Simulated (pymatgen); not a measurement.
# X-ray and neutron powder patterns of VP₂

VP₂ in the monoclinic space group C2/m, with a = 8.411 Å, b = 3.115 Å, c = 7.155 Å and β = 119.2° (computed by DFT). The two patterns below are simulations from the same structure, for Cu Kα radiation (1.5418 Å) and neutrons of 1.494 Å (without magnetic scattering). The axis d doesn’t depend on the wavelength, so lines of the same planes stand at the same place.

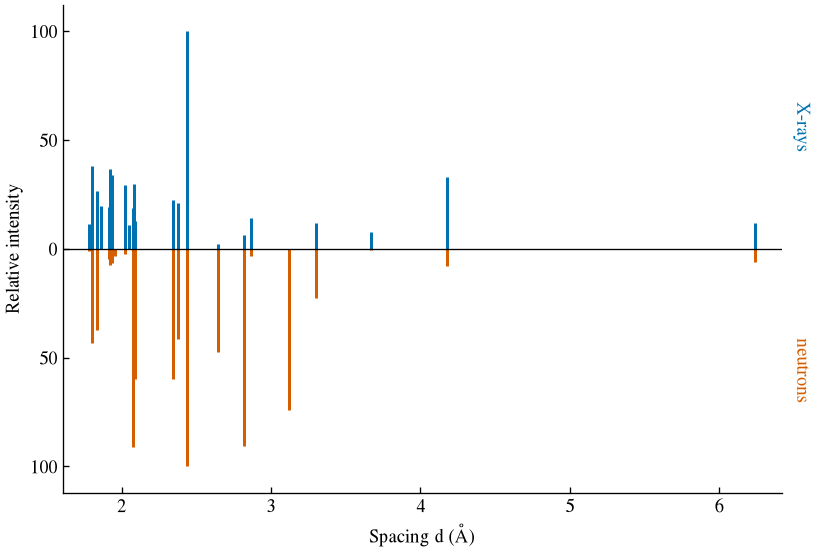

(111), at d = 2.435 Å, is the strongest line with both in the range shown. (111̄) goes from 6 % with X-rays to 91 % with neutrons. (310) goes from 37 % with X-rays to 8 % with neutrons. X-rays scatter from electrons, so V with 23 of them outweighs P with 15, and the atoms' scattering falls off towards small d. Neutrons scatter from nuclei, without such a fall-off, and with scattering lengths that have nothing to do with the number of electrons: −0.4 fm for V and 5.1 fm for P. The negative sign of V means a phase opposite to that of the other nuclei. The X-ray pattern was computed with the atoms at rest, the neutron pattern with B factors of 0.9 to 1.4 Å². Both patterns are scaled to their strongest line in the range shown; lines under about 0.5 % are missing. Whether VP₂ takes this structure at room conditions isn't tested here.

What the underlying runs cost (pymatgen, VP2), all on 1 thread of Arm Neoverse V2, shared host:

| run | wall time |
| --- | --- |
| X-ray powder pattern | 1.2 s |
| neutron powder pattern | 1.2 s |
